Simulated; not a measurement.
# Neighbours in YNi₅, shell by shell

YNi₅, hexagonal, space group P6/mmm (No. 191); a = 4.811 Å and c = 3.898 Å. The picture shows the structure after relaxing cell and atoms with PBEsol.

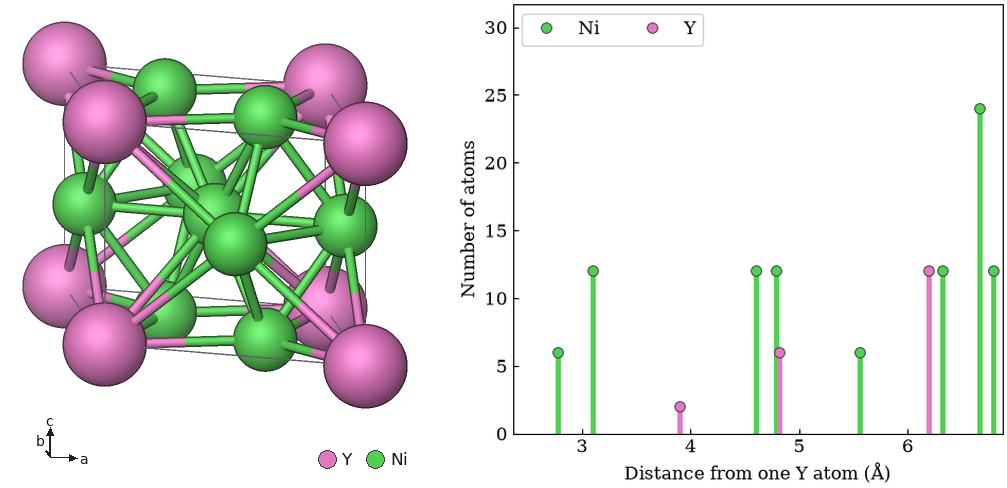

Counting outward from one Y, the atoms come in shells: 6 Ni at 2.78 Å, 12 Ni at 3.10 Å, 2 Y at 3.90 Å and 12 Ni at 4.60 Å. A pair distribution function has its peaks at these distances, each broadened by the atoms' motion. The nearest other Y atoms lie 3.90 Å away, 1.40 times as far as the first shell.

| distance (Å) | element | atoms |
| --- | --- | --- |
| 2.778 | Ni | 6 |
| 3.096 | Ni | 12 |
| 3.898 | Y | 2 |
| 4.600 | Ni | 12 |
| 4.787 | Ni | 12 |
| 4.811 | Y | 6 |
| 5.555 | Ni | 6 |
| 6.192 | Y | 12 |
| 6.323 | Ni | 12 |
| 6.656 | Ni | 24 |
| 6.787 | Ni | 12 |

The run (cell relaxation, PBEsol, spin-polarised, YNi5, 6 atoms, k-mesh 9×9×8, cutoff 420 eV) took 29 s on 8 threads of Intel Xeon Platinum 8488C (Sapphire Rapids), shared host.
